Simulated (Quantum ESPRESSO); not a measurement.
# Simulated emission lines of InSe bilayer

InSe bilayer, a = 4.047 Å in the plane. Computed with LDA in Quantum ESPRESSO (a plane-wave cutoff of 544 eV and 6 × 6 × 1 k-points). Each emission line was made from the density of states around the emitting atom, broadened by 0.2 eV (Gaussian, full width), by the core hole's lifetime and by 0.08 eV more for each eV of depth, for the lifetime of the hole that is left in the band, without transition matrix elements; energies count from the valence-band top, not from the core level.

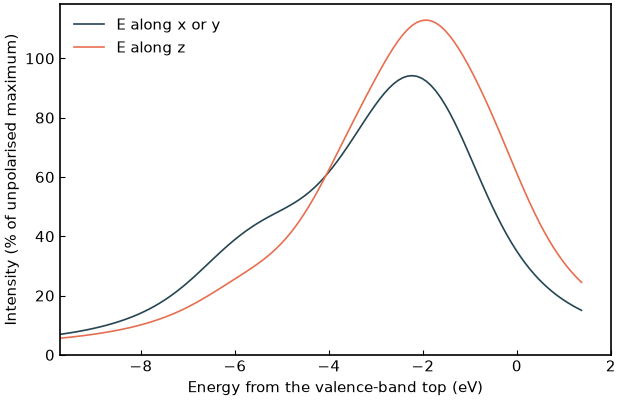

Peaks of over 60 % of a curve's maximum lie at −2.2 eV with E along x or y; −1.9 eV with E along z. The Se K-beta valence line shows p states of Se, and light polarised along an axis picks the p orbitals that point along it. The difference between the curves is the anisotropy of these orbitals in the crystal.

Spin–orbit coupling is left out; with Se and In it would split and shift some states.

Wall times in the study that this comes from, which may hold more runs than are used here (LDA, InSe, 8 atoms, k-mesh 6×6×1, cutoff 544.2 eV), all on 4 MPI ranks of Arm Neoverse V1, shared host:

| program | run | wall time |
| --- | --- | --- |
| Quantum ESPRESSO's pw.x | SCF | 67 s |
| Quantum ESPRESSO's projwfc.x | projections | 1.5 s |

Each time is that of one step. Some steps read the files of earlier runs, which need not all be listed here.

[This study's Quantum ESPRESSO runs used version 7.5.]
